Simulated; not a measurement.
# Cu3Sn: a failed or faulty run and its cure

System: Cu3Sn (4 atoms in the cell).
Method of run 1: DFT, PBE, plane waves, PAW, PAW set soft_1.

The structure derives from a Materials Project entry. Text and figures count atoms from 1; the logs count them from 0 in places.

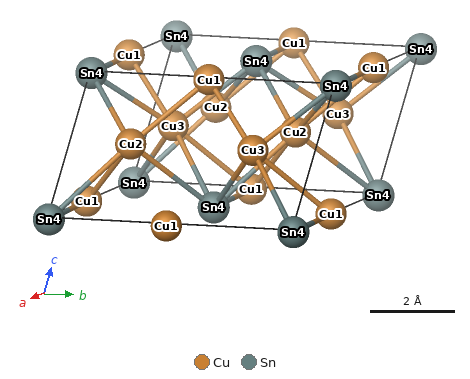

The input geometry (ball-and-stick view of the cell 2 times as large as that of the calculation, set on its symmetry axes, seen slightly off an axis; atoms are numbered from 1 in the order of the input). An atom can appear more than once, as a periodic image.

The input, run 1:
```yaml
crystal:
  lattice:
    - [0.0, 3.0822130326, 3.0822130326]
    - [3.0822130326, 0.0, 3.0822130326]
    - [3.0822130326, 3.0822130326, 0.0]
  atoms:
    - { symbol: Cu, position: [0.4608227372, 0.4545951793, 0.5454048207] }
    - { symbol: Cu, position: [0.7456481386, 0.768780868, 0.731219132] }
    - { symbol: Cu, position: [0.2456481386, 0.268780868, 0.231219132] }
    - { symbol: Sn, position: [0.0256309082, 0.0041984387, -0.0041984387] }
basis:
  ecutwfc: "40 Ry/bohr"
kpoints:
  mp_grid: { grid: [12, 12, 12] }
hamiltonian:
  xc: pbe
  pseudopotentials: { kind: paw, paw: { folder: soft_1 } }
scf:
  occupations: { method: gaussian, width: 0.15 }
  max_iter: 50
output:
  forces: true
  eigenvalues: true
  stress: true
```

Launched with:
```bash
dft run input.yaml --threads 2 --pin off --max-ram 4096MiB --backend cpu --events-out ev --progress --plain --runs-dir out
```

Hardware: 2 threads of Arm Neoverse N1, 98 GiB of memory available, shared host.

Output (run 1):
```
Error: YAML parse error: error: line 12 column 12: unknown unit factor `Ry/bohr`
  --> <input>:12:12
   |
10 |     - { symbol: Sn, position: [0.0256309082, 0.0041984387, -0.0041984387] }
11 | basis:
12 |   ecutwfc: "40 Ry/bohr"
   |            ^ unknown unit factor `Ry/bohr`
13 | kpoints:
14 |   mp_grid: { grid: [12, 12, 12] }
   |
```

> What should be changed in this input?

This input holds a deliberate fault: a cutoff in the wrong unit (`basis.ecutwfc`). The program refused the input: “YAML parse error: error: line 12 column 12: unknown unit factor `Ry/bohr` --> <input>:12:12 | 10 | - { symbol: Sn, position: [0.0256309082, 0.0041984387, -0.0041984387] } 11 | basis: 12 | ecutwfc: "40 Ry/bohr" | ^ unknown unit factor `Ry/bohr` 13 | kpoints: 14 | mp_grid: { grid: [12, 12, 12] } |”

A run of the same system that converges differs from this input as follows (lines with − go, lines with + come):
```diff
-  ecutwfc: "40 Ry/bohr"
+  ecutwfc: 520.0
-  max_iter: 50
```

Output, shortened to warnings, some set-up lines, iterations and results (run 2):
```
Basis set: ecut = 520 eV, 1591 PW (Γ), exchange–correlation on 72×72×72 points (8 copies of the dense FFT grid, shifted against one another)
Symmetry: 2 space group operations
k-points: 476 of 1728 (time reversal used)
Initial density: superposition of atomic densities (chi_scale 0.1, normalization cell, long waves kept (reshape's long-wave potential 0.00 eV rms))
[...]
SCF iter   1: F=—  HF=-25901.849244 eV  |F-HF|=—  |Δ(HF+E_count)|=         —  Δρ=2.01e-1  dr2=1.54e1  ethr=3.10e-3  ⟨swp⟩=6.6  Hψ=76348  notcnv=0  defer=48
SCF iter   2: F=—  HF=-25899.850429 eV  |F-HF|=—  |Δ(HF+E_count)|=    2.00e0  Δρ=5.61e-2  dr2=1.65e0  ethr=3.10e-3  ⟨swp⟩=3.0  Hψ=42888  notcnv=0  defer=949
SCF iter   3: F=—  HF=-25899.458574 eV  |F-HF|=—  |Δ(HF+E_count)|=   3.92e-1  Δρ=3.81e-2  dr2=7.70e-1  ethr=2.32e-3  ⟨swp⟩=2.0  Hψ=26577  notcnv=0  defer=941
SCF iter   4: F=—  HF=-25899.330025 eV  |F-HF|=—  |Δ(HF+E_count)|=   1.29e-1  Δρ=7.82e-3  dr2=3.77e-2  ethr=1.08e-3  ⟨swp⟩=2.0  Hψ=28948  notcnv=0  defer=941
SCF iter   5: F=—  HF=-25899.355533 eV  |F-HF|=—  |Δ(HF+E_count)|=   2.55e-2  Δρ=3.26e-3  dr2=3.75e-3  ethr=5.31e-5  ⟨swp⟩=2.0  Hψ=34356  notcnv=0  defer=936
SCF iter   6: F=—  HF=-25899.355946 eV  |F-HF|=—  |Δ(HF+E_count)|=   4.13e-4  Δρ=1.25e-3  dr2=4.64e-4  ethr=5.28e-6  ⟨swp⟩=2.5  Hψ=33261  notcnv=0  defer=936
SCF iter   7: F=—  HF=-25899.356079 eV  |F-HF|=—  |Δ(HF+E_count)|=   1.33e-4  Δρ=3.12e-4  dr2=5.04e-5  ethr=6.54e-7  ⟨swp⟩=2.0  Hψ=35496  notcnv=0  defer=936
SCF iter   8: F=—  HF=-25899.356098 eV  |F-HF|=—  |Δ(HF+E_count)|=   1.93e-5  Δρ=8.47e-5  dr2=6.56e-6  ethr=7.09e-8  ⟨swp⟩=2.1  Hψ=29155  notcnv=0  defer=936
SCF iter   9: F=—  HF=-25899.356098 eV  |F-HF|=—  |Δ(HF+E_count)|=   7.06e-7  Δρ=2.51e-5  dr2=4.21e-7  ethr=9.23e-9  ⟨swp⟩=2.0  Hψ=30716  notcnv=0  defer=936
SCF iter  10: F=—  HF=-25899.356097 eV  |F-HF|=—  |Δ(HF+E_count)|=   1.79e-7  Δρ=6.33e-6  dr2=1.96e-8  ethr=1.41e-10  ⟨swp⟩=10.3  Hψ=102306  notcnv=0
SCF iter  11: F=-25899.356097 eV  HF=-25899.356097 eV  |F-HF|=1.24e-8  |Δ(HF+E_count)|=  7.09e-10  Δρ=3.59e-6  dr2=8.28e-9  ethr=2.76e-11  ⟨swp⟩=4.0  Hψ=64189  notcnv=0
SCF 1 converged in 11 iterations: F = -25899.356097 eV  dr2 = 8.28e-9
SCF converged after 11 iterations
Free energy (F): -25899.356097 eV
Harris-Foulkes:  -25899.356097 eV  (|F-HF|=1.24e-8)
Internal energy: -25899.343503 eV  (E = F + TS)
E sigma→0 (E₀):  -25899.349800 eV
Entropy (-TS):   -0.012594 eV (-3.148 meV/atom)
Fermi energy:    15.563660 eV
--- Per-component energies (eV) ---
  E_band       = -1195.482899
  E_kinetic    = 952.074500
  E_local      = -15516.577975  (includes V_loc(G=0)·N_el)
  E_nonlocal   = 2828.590098
  E_hartree    = 6726.442107
  E_xc         = -331.628932
  E_vxc        = -346.116574  (∫ρ·V_xc dr)
  E_paw        = -9824.843976  (= ΣΔE_a)
  E_vpaw       = -2566.340274  (= ΣTr[D̂ρ^β])
  E_aug_tail   = 0.001161  (compensation charges beyond the density's cutoff)
  E_ewald      = -10733.400487
  E_smearing   = -0.012594  (= −TS)
  E_closure    = -0.000000  (closes the sum)
  Σ components = -25899.356097   (vs F -25899.356097, Δ=0.00e0)
--- Forces (eV/Å), atoms counted from 1 ---
  atom   1  Cu     0.00000000    -0.25689152     0.96590394
  atom   2  Cu    -0.25617115     0.56368323    -0.13371997
  atom   3  Cu     0.25617115     0.56368323    -0.13371997
  atom   4  Sn     0.00000000    -0.87047792    -0.69846836
  max |Σ_I F_I| component: 4.37e-6 eV/Å
--- Stress (GPa, compression-positive) ---
        3.148628       0.000000       0.000000
        0.000000       2.389790      -0.446360
        0.000000      -0.446360       3.636802
  P = ⅓ Tr σ = 3.0584 GPa (30.584 kbar)
```

The two runs side by side:

```tsv
quantity	run 1	run 2
outcome	refused	converged
free energy per atom (eV)	–	−6474.8390
gap on the mesh (eV)	–	0.00
pressure (GPa)	–	3.06
volume per atom (Å³)	–	14.64
largest force (eV/Å)	–	1.116
SCF iterations	–	11
irreducible k-points	–	476
plane waves at Γ	–	1591
```
